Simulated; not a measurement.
# CH₂Mg (triplet): one geometry, many settings at distance C1–Mg2 = 1.822 Å

Aim: run CH₂Mg (triplet) at one geometry under a spread of methods and options, and see what each costs and gives.

Computed with an electronic-structure code, Gaussian basis. Level: the settings change from run to run.

32 further runs of the same task are left out: 16 for a known fault of the program, 13 that didn't finish, 3 set aside as unsound or not needed. Runs told in other sessions of the task aren't counted.

**1. The geometry**

The geometry derives from a PBE0/def2-TZVP stationary point (not a proven minimum). One bond is set to the value named and the two fragments are kept rigid.

4 atoms, charge 0, spin multiplicity 3.

Atoms are counted from 1 here; the program's logs count them from 0.

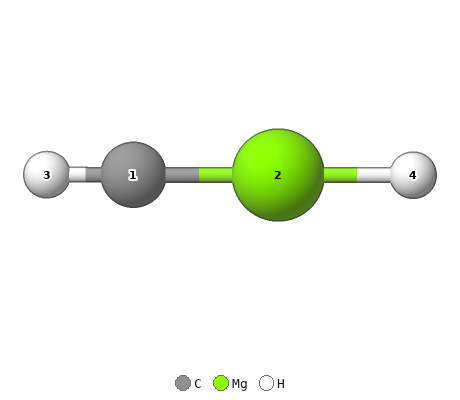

The geometry (carbon grey, magnesium green, hydrogen white); atoms are numbered from 1 in the order of the file.

**2. MRCISD+Q(relaxed)(6,4)/6-31G**

in.yaml reads:

```yaml
crystal:
  periodic: [false, false, false]
  atoms:
    - {symbol: C, position_ang: [0.000000, 0.000000, 1.062915]}
    - {symbol: Mg, position_ang: [0.000000, 0.000000, -0.759086]}
    - {symbol: H, position_ang: [0.000000, 0.000000, 2.151699]}
    - {symbol: H, position_ang: [0.000000, 0.000000, -2.455528]}
basis:
  gaussian: {orbitals: 6-31G}
magnetization: {spin_polarized: false, initial_magnetization: 2}
correlation: {method: fic_mrcisd_q_relaxed, electrons: outside_noble_gas, active_space: {window: {electrons: 6, orbitals: 4}}}
accuracy: high
```

Launch:

```
$ dft run in.yaml --threads 1 --pin off --events-out ev --progress --plain --max-ram 2393MiB
```

Output:

```text
Functional definition: HF
  name "HF"
  cite "Fock, Z. Phys. 61, 126 (1930) doi:10.1007/BF01340294"
  parent pbe
  exchange = exact_x
  correlation = 0
582 factors; integrals over basis functions are off by at most 3.5e-9 eV
mean field evaluation 1: about -6488.9595 eV, gradient 1.0e1 eV
mean field evaluation 2: about -6488.9811 eV, gradient 1.0e1 eV
mean field evaluation 4: about -6489.5478 eV, gradient 7.7e-1 eV
mean field evaluation 8: about -6489.5503 eV, gradient 3.1e-4 eV
mean field -6489.55031040 eV, -238.4865751320 hartree, gradient 1.5e-8 eV, S^2 2.000000; 0 other end points of the search recorded, 0 dependent functions left out
reference -6489.55031040 eV, -238.4865751320 hartree; 11, 9 occupied and 15, 17 virtual orbitals, 582 factors
state -6489.55031040 eV, -238.4865751320 hartree
contracted CI cycle   1: correlation 0.00000000 eV, 0.0000000000 hartree, residual 1.12e1 eV
contracted CI cycle   2: correlation -2.27261124 eV, -0.0835169225 hartree, residual 1.99e0 eV
contracted CI cycle   3: correlation -2.38299641 eV, -0.0875735027 hartree, residual 5.70e-1 eV
contracted CI cycle   4: correlation -2.39165667 eV, -0.0878917614 hartree, residual 1.66e-1 eV
contracted CI cycle   5: correlation -2.39237772 eV, -0.0879182596 hartree, residual 4.57e-2 eV
contracted CI cycle   6: correlation -2.39243197 eV, -0.0879202534 hartree, residual 1.36e-2 eV
contracted CI cycle   7: correlation -2.39243659 eV, -0.0879204229 hartree, residual 4.28e-3 eV
contracted CI cycle   8: correlation -2.39243699 eV, -0.0879204378 hartree, residual 1.22e-3 eV
contracted CI cycle   9: correlation -2.39243702 eV, -0.0879204390 hartree, residual 3.57e-4 eV
contracted CI cycle  10: correlation -2.39243703 eV, -0.0879204391 hartree, residual 1.03e-4 eV
contracted CI cycle  11: correlation -2.39243703 eV, -0.0879204391 hartree, residual 2.77e-5 eV
contracted CI cycle  12: correlation -2.39243703 eV, -0.0879204391 hartree, residual 8.08e-6 eV
contracted CI cycle  13: correlation -2.39243703 eV, -0.0879204391 hartree, residual 2.34e-6 eV
contracted CI cycle  14: correlation -2.39243703 eV, -0.0879204391 hartree, residual 7.00e-7 eV
state -6489.55031040 eV, -238.4865751320 hartree; corrected -6492.08848580 eV, -238.5798513575 hartree
WARN: 2 active orbitals are nearly empty or full. The corrections depend on them more than the energy does, and are more stable in an active space without them
Total energy: -6492.08848580 eV, -238.5798513575 hartree
```

Wall time 0.87 s (1 thread of Arm Neoverse V1, shared host).

From the report: 2 determinants; active occupations 2.00, 2.00, 1.00, 1.00. The report marks this result as in doubt.

**3. CCSD(T) on ROHF/def2-mTZVP**

Changes to in.yaml since step 2:

```diff
@@ -8,5 +8,5 @@
 basis:
-  gaussian: {orbitals: 6-31G}
+  gaussian: {orbitals: def2-mTZVP}
 magnetization: {spin_polarized: false, initial_magnetization: 2}
-correlation: {method: fic_mrcisd_q_relaxed, electrons: outside_noble_gas, active_space: {window: {electrons: 6, orbitals: 4}}}
-accuracy: high
+correlation: {method: ccsd_t, electrons: outside_noble_gas}
+output: {forces: true}
```

Same command.

Output:

```text
Functional definition: HF
  name "HF"
  cite "Fock, Z. Phys. 61, 126 (1930) doi:10.1007/BF01340294"
  parent pbe
  exchange = exact_x
  correlation = 0
393 factors; integrals over basis functions are off by at most 1.2e-3 eV
mean field evaluation 1: about -6489.6122 eV, gradient 1.3e1 eV
mean field evaluation 2: about -6489.6193 eV, gradient 1.3e1 eV
mean field evaluation 4: about -6490.3620 eV, gradient 1.6e0 eV
mean field evaluation 8: about -6490.3711 eV, gradient 1.9e-4 eV
mean field evaluation 16: about -6490.3536 eV, gradient 1.6e0 eV
mean field -6490.37111967 eV, -238.5167393162 hartree, gradient 1.3e-6 eV, S^2 2.000000; 0 other end points of the search recorded, 0 dependent functions left out
6 core orbitals not correlated: weight in the atoms' cores, before any rotation towards them, 1.000 or more for the frozen orbitals, at most 0.000 for the correlated occupied ones
reference -6490.37111967 eV, -238.5167393162 hartree; 5, 3 occupied and 28, 30 virtual orbitals, 393 factors
second order -2.96109758 eV of doubles, -0.09881338 eV of singles
cycle   1  -3.51021583 eV  change   -4.5e-1 eV  update   5.1e-2
cycle   2  -3.69512474 eV  change   -1.8e-1 eV  update   2.1e-2
cycle   3  -3.70573963 eV  change   -1.1e-2 eV  update   6.2e-3
cycle   4  -3.70528633 eV  change    4.5e-4 eV  update   2.0e-3
cycle   5  -3.70535970 eV  change   -7.3e-5 eV  update   7.5e-4
cycle   6  -3.70549611 eV  change   -1.4e-4 eV  update   3.4e-4
cycle   7  -3.70558419 eV  change   -8.8e-5 eV  update   1.6e-4
cycle   8  -3.70560355 eV  change   -1.9e-5 eV  update   6.6e-5
cycle   9  -3.70559628 eV  change    7.3e-6 eV  update   3.2e-5
cycle  10  -3.70559710 eV  change   -8.2e-7 eV  update   1.5e-5
cycle  11  -3.70559737 eV  change   -2.7e-7 eV  update   5.4e-6
cycle  12  -3.70559620 eV  change    1.2e-6 eV  update   1.8e-6
perturbative correction -0.07297234 eV, -0.0026816839 hartree
the calculation of the forces begins
Total energy: -6494.14968820 eV, -238.6555991485 hartree
Atom 0 at     0.000000     0.000000     1.062915 Å, force    -0.000000     0.000000     3.885064 eV/Å
Atom 1 at     0.000000     0.000000    -0.759086 Å, force     0.000000     0.000000    -3.556260 eV/Å
Atom 2 at     0.000000     0.000000     2.151699 Å, force     0.000000    -0.000000     0.029587 eV/Å
Atom 3 at     0.000000     0.000000    -2.455528 Å, force     0.000000    -0.000000    -0.358391 eV/Å
Dipole moment:     0.000000    -0.000000     0.101345 e Å
```

Wall time 1.6 s (1 thread of Arm Neoverse V1, shared host).

From the report: correlation -3.7786 eV; T1 0.020; largest double amplitude 0.04.

**4. CCSD on ROHF/def2-SVP**

Changes to in.yaml since step 3:

```diff
@@ -8,5 +8,5 @@
 basis:
-  gaussian: {orbitals: def2-mTZVP}
+  gaussian: {orbitals: def2-SVP}
 magnetization: {spin_polarized: false, initial_magnetization: 2}
-correlation: {method: ccsd_t, electrons: outside_noble_gas}
-output: {forces: true}
+correlation: {method: ccsd, electrons: outside_noble_gas}
+accuracy: high
```

The command is unchanged.

Output:

```text
Functional definition: HF
  name "HF"
  cite "Fock, Z. Phys. 61, 126 (1930) doi:10.1007/BF01340294"
  parent pbe
  exchange = exact_x
  correlation = 0
779 factors; integrals over basis functions are off by at most 3.9e-9 eV
mean field evaluation 1: about -6486.7916 eV, gradient 1.1e1 eV
mean field evaluation 2: about -6486.8435 eV, gradient 1.1e1 eV
mean field evaluation 4: about -6487.4945 eV, gradient 1.3e0 eV
mean field evaluation 8: about -6487.5015 eV, gradient 1.2e-3 eV
mean field evaluation 16: about -6487.3813 eV, gradient 2.9e0 eV
mean field -6487.50152269 eV, -238.4112835725 hartree, gradient 2.1e-8 eV, S^2 2.000000; 0 other end points of the search recorded, 0 dependent functions left out
6 core orbitals not correlated: weight in the atoms' cores, before any rotation towards them, 1.000 or more for the frozen orbitals, at most 0.000 for the correlated occupied ones
reference -6487.50152269 eV, -238.4112835725 hartree; 5, 3 occupied and 31, 33 virtual orbitals, 779 factors
second order -3.29768071 eV of doubles, -0.09442801 eV of singles
cycle   1  -3.91706081 eV  change   -5.2e-1 eV  update   5.1e-2
cycle   2  -4.09627620 eV  change   -1.8e-1 eV  update   1.9e-2
cycle   3  -4.10534423 eV  change   -9.1e-3 eV  update   6.0e-3
cycle   4  -4.10474914 eV  change    6.0e-4 eV  update   1.9e-3
cycle   5  -4.10479418 eV  change   -4.5e-5 eV  update   7.6e-4
cycle   6  -4.10488364 eV  change   -8.9e-5 eV  update   3.3e-4
cycle   7  -4.10495674 eV  change   -7.3e-5 eV  update   1.4e-4
cycle   8  -4.10499845 eV  change   -4.2e-5 eV  update   6.1e-5
cycle   9  -4.10498968 eV  change    8.8e-6 eV  update   2.5e-5
cycle  10  -4.10498936 eV  change    3.2e-7 eV  update   1.1e-5
cycle  11  -4.10498912 eV  change    2.3e-7 eV  update   4.6e-6
cycle  12  -4.10498841 eV  change    7.2e-7 eV  update   1.7e-6
cycle  13  -4.10498782 eV  change    5.9e-7 eV  update   7.2e-7
cycle  14  -4.10498724 eV  change    5.8e-7 eV  update   3.1e-7
cycle  15  -4.10498717 eV  change    6.4e-8 eV  update   1.0e-7
cycle  16  -4.10498720 eV  change   -2.7e-8 eV  update   4.5e-8
cycle  17  -4.10498721 eV  change   -1.4e-8 eV  update   2.3e-8
cycle  18  -4.10498722 eV  change   -3.7e-9 eV  update   1.5e-8
cycle  19  -4.10498688 eV  change    3.3e-7 eV  update   6.0e-8
cycle  20  -4.10498682 eV  change    6.0e-8 eV  update   1.8e-8
cycle  21  -4.10498681 eV  change    1.1e-8 eV  update   5.7e-9
cycle  22  -4.10498681 eV  change   4.6e-10 eV  update   2.0e-9
cycle  23  -4.10498681 eV  change   9.7e-11 eV  update  6.5e-10
Total energy: -6491.60650950 eV, -238.5621390554 hartree
```

Run time: 1.1 s. Hardware: 1 thread of Arm Neoverse V1, shared host.

From the report: correlation -4.1050 eV; T1 0.020; largest double amplitude 0.04.

**5. BCCD(T) on UHF/6-31G**

Changes to in.yaml since step 4:

```diff
@@ -8,5 +8,4 @@
 basis:
-  gaussian: {orbitals: def2-SVP}
-magnetization: {spin_polarized: false, initial_magnetization: 2}
-correlation: {method: ccsd, electrons: outside_noble_gas}
-accuracy: high
+  gaussian: {orbitals: 6-31G}
+magnetization: {spin_polarized: true, initial_magnetization: 2}
+correlation: {method: bccd_t, electrons: valence}
```

The command is unchanged.

Output:

```text
Functional definition: HF
  name "HF"
  cite "Fock, Z. Phys. 61, 126 (1930) doi:10.1007/BF01340294"
  parent pbe
  exchange = exact_x
  correlation = 0
323 factors; integrals over basis functions are off by at most 2.6e-4 eV
mean field evaluation 1: about -6488.9461 eV, gradient 8.6e0 eV
mean field evaluation 2: about -6488.9669 eV, gradient 8.6e0 eV
mean field evaluation 4: about -6489.6740 eV, gradient 9.5e-1 eV
mean field evaluation 8: about -6489.6862 eV, gradient 3.8e-2 eV
mean field evaluation 16: about -6489.6590 eV, gradient 3.1e-1 eV
mean field -6489.68631013 eV, -238.4915730300 hartree, gradient 1.3e-6 eV, S^2 2.018488; 0 other end points of the search recorded, 0 dependent functions left out
2 core orbitals not correlated: weight in the atoms' cores, before any rotation towards them, 1.000 or more for the frozen orbitals, at most 0.000 for the correlated occupied ones
reference -6489.68631013 eV, -238.4915730300 hartree; 9, 7 occupied and 15, 17 virtual orbitals, 323 factors
second order -1.88918468 eV of doubles, -0.00000000 eV of singles
cycle   1  -2.24483220 eV  change   -3.6e-1 eV  update   5.3e-2
cycle   2  -2.42012326 eV  change   -1.8e-1 eV  update   2.5e-2
cycle   3  -2.43505782 eV  change   -1.5e-2 eV  update   8.1e-3
cycle   4  -2.43295346 eV  change    2.1e-3 eV  update   3.0e-3
cycle   5  -2.43429840 eV  change   -1.3e-3 eV  update   1.3e-3
cycle   6  -2.43458211 eV  change   -2.8e-4 eV  update   5.6e-4
cycle   7  -2.43478458 eV  change   -2.0e-4 eV  update   2.5e-4
cycle   8  -2.43489359 eV  change   -1.1e-4 eV  update   1.2e-4
cycle   9  -2.43483354 eV  change    6.0e-5 eV  update   5.2e-5
cycle  10  -2.43483409 eV  change   -5.5e-7 eV  update   2.3e-5
cycle  11  -2.43483078 eV  change    3.3e-6 eV  update   9.1e-6
perturbative correction -0.03832865 eV, -0.0014085520 hartree
Total energy: -6492.15946956 eV, -238.5824599626 hartree
```

It took 0.78 s on 1 thread of Arm Neoverse V1, shared host.

From the report: ⟨S²⟩ of the determinant 2.018 (pure triplet: 2.00); correlation -2.4732 eV; largest double amplitude 0.04.

**6. MRCISD+Q(2,6)/6-31G**

Changes to in.yaml since step 5:

```diff
@@ -9,3 +9,3 @@
   gaussian: {orbitals: 6-31G}
-magnetization: {spin_polarized: true, initial_magnetization: 2}
-correlation: {method: bccd_t, electrons: valence}
+magnetization: {spin_polarized: false, initial_magnetization: 2}
+correlation: {method: fic_mrcisd_q, electrons: outside_noble_gas, active_space: {window: {electrons: 2, orbitals: 6}, states: [{multiplicity: 3, weights: [1, 1]}]}}
```

The command is unchanged.

Output:

```text
Functional definition: HF
  name "HF"
  cite "Fock, Z. Phys. 61, 126 (1930) doi:10.1007/BF01340294"
  parent pbe
  exchange = exact_x
  correlation = 0
551 factors; integrals over basis functions are off by at most 9.2e-8 eV
mean field evaluation 1: about -6488.9595 eV, gradient 1.0e1 eV
mean field evaluation 2: about -6488.9811 eV, gradient 1.0e1 eV
mean field evaluation 4: about -6489.5478 eV, gradient 7.7e-1 eV
mean field evaluation 8: about -6489.5503 eV, gradient 3.1e-4 eV
mean field -6489.55031039 eV, -238.4865751316 hartree, gradient 1.7e-6 eV, S^2 2.000000; 0 other end points of the search recorded, 0 dependent functions left out
reference -6489.55031039 eV, -238.4865751316 hartree; 11, 9 occupied and 15, 17 virtual orbitals, 551 factors
state -6489.57206392 eV, -238.4873745592 hartree
state -6484.07726001 eV, -238.2854442398 hartree
contracted CI cycle   1: correlation 0.00000000 eV, 0.0000000000 hartree, residual 1.10e1 eV
contracted CI cycle   2: correlation -2.16481559 eV, -0.0795555056 hartree, residual 2.74e0 eV
contracted CI cycle   3: correlation -2.34397680 eV, -0.0861395587 hartree, residual 8.65e-1 eV
contracted CI cycle   4: correlation -2.36284910 eV, -0.0868331028 hartree, residual 2.74e-1 eV
contracted CI cycle   5: correlation -2.36481015 eV, -0.0869051702 hartree, residual 9.13e-2 eV
contracted CI cycle   6: correlation -2.36502945 eV, -0.0869132293 hartree, residual 3.60e-2 eV
contracted CI cycle   7: correlation -2.36506098 eV, -0.0869143880 hartree, residual 1.43e-2 eV
contracted CI cycle   8: correlation -2.36506596 eV, -0.0869145709 hartree, residual 5.80e-3 eV
contracted CI cycle   9: correlation -2.36506675 eV, -0.0869145999 hartree, residual 2.36e-3 eV
contracted CI cycle  10: correlation -2.36506687 eV, -0.0869146045 hartree, residual 8.44e-4 eV
state -6489.57206392 eV, -238.4873745592 hartree; corrected -6492.08901432 eV, -238.5798707802 hartree
contracted CI cycle   1: correlation 0.00000000 eV, 0.0000000000 hartree, residual 1.06e1 eV
contracted CI cycle   2: correlation -2.18186333 eV, -0.0801819986 hartree, residual 2.90e0 eV
contracted CI cycle   3: correlation -2.40475601 eV, -0.0883731535 hartree, residual 1.18e0 eV
contracted CI cycle   4: correlation -2.44567839 eV, -0.0898770232 hartree, residual 4.58e-1 eV
contracted CI cycle   5: correlation -2.45307634 eV, -0.0901488926 hartree, residual 2.17e-1 eV
contracted CI cycle   6: correlation -2.45504658 eV, -0.0902212978 hartree, residual 1.39e-1 eV
contracted CI cycle   7: correlation -2.45597760 eV, -0.0902555121 hartree, residual 1.12e-1 eV
contracted CI cycle   8: correlation -2.45662459 eV, -0.0902792884 hartree, residual 1.06e-1 eV
contracted CI cycle   9: correlation -2.45719346 eV, -0.0903001942 hartree, residual 8.53e-2 eV
contracted CI cycle  10: correlation -2.45747036 eV, -0.0903103699 hartree, residual 5.29e-2 eV
contracted CI cycle  11: correlation -2.45755875 eV, -0.0903136182 hartree, residual 2.94e-2 eV
contracted CI cycle  12: correlation -2.45759080 eV, -0.0903147961 hartree, residual 1.66e-2 eV
contracted CI cycle  13: correlation -2.45760131 eV, -0.0903151823 hartree, residual 9.57e-3 eV
contracted CI cycle  14: correlation -2.45760444 eV, -0.0903152972 hartree, residual 4.64e-3 eV
contracted CI cycle  15: correlation -2.45760512 eV, -0.0903153222 hartree, residual 2.06e-3 eV
contracted CI cycle  16: correlation -2.45760525 eV, -0.0903153271 hartree, residual 8.73e-4 eV
state -6484.07726001 eV, -238.2854442398 hartree; corrected -6486.75457990 eV, -238.3838339313 hartree
Total energy: -6489.42179711 eV, -238.4818523558 hartree
```

Run time: 1.6 s. Hardware: 1 thread of Arm Neoverse V1, shared host.

From the report: 20 determinants; active occupations (of the averaged states) 0.99, 0.50, 0.50, 0.01, 0.00, 0.00.

**7. The runs in one table**

Where basis and cores are those of an earlier FCI/6-31G run (-6492.0930 eV), and the records show the same count of frozen orbitals and kind of state, the miss against it is given; a blank cell means that this couldn't be shown. † marks a result that the program doubts.

```csv
level,correlated,functions,energy (eV),from FCI (meV),time
"MRCISD+Q(relaxed)(6,4)/6-31G †",outside noble gas,26,-6492.0885,4.6,0.87 s
CCSD(T) on ROHF/def2-mTZVP,outside noble gas,39,-6494.1497,,1.6 s
CCSD on ROHF/def2-SVP,outside noble gas,42,-6491.6065,,1.1 s
BCCD(T) on UHF/6-31G,valence,26,-6492.1595,,0.78 s
"MRCISD+Q(2,6)/6-31G (mean of several states)",outside noble gas,26,-6489.4218,,1.6 s
```

**8. Results**

```
quantity                                                value
    runs                                                    5
quickest                         BCCD(T) on UHF/6-31G, 0.78 s
 slowest  MRCISD+Q(2,6)/6-31G (mean of several states), 1.6 s
```

Total energies in different bases, with other cores or another treatment of relativity can't be set against each other. MRCISD+Q(2,6)/6-31G (mean of several states) took 2 times as long as BCCD(T) on UHF/6-31G; the jobs differ in more than the method.
